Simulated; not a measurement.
# How electrons decay in SiGe

SiGe (space group P6₃mc, No. 186), with a = 3.904 Å and c = 6.451 Å. The states were computed for this cell by PBE. Shown are waves along the normal of the (001) plane, without any component across it: on the right those that travel, on the left how fast the others decay. Energies count from the highest filled level.

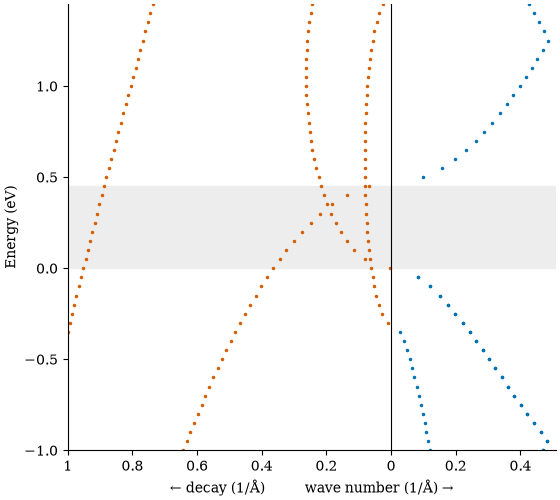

In the shaded range no wave travels along this direction; there every state dies off. The slowest one falls off by a factor e over 12.5 Å where it decays the fastest, 0.4 eV above the lower edge of that range. The chance to tunnel goes with the square of the amplitude: a layer 2.0 nm thick passes of the order of exp(−2 × 0.08 × 20) = 0.04 of the waves at that energy. PBE makes the gap too small as a rule, and with it the decay. Whether SiGe takes this structure at room conditions isn't tested here.

Run time: 21 s on 2 threads of Arm Neoverse N1, shared host (SCF and transmission, PBE, SiGe, 4 atoms, k-mesh 7×7×4, cutoff 420 eV).
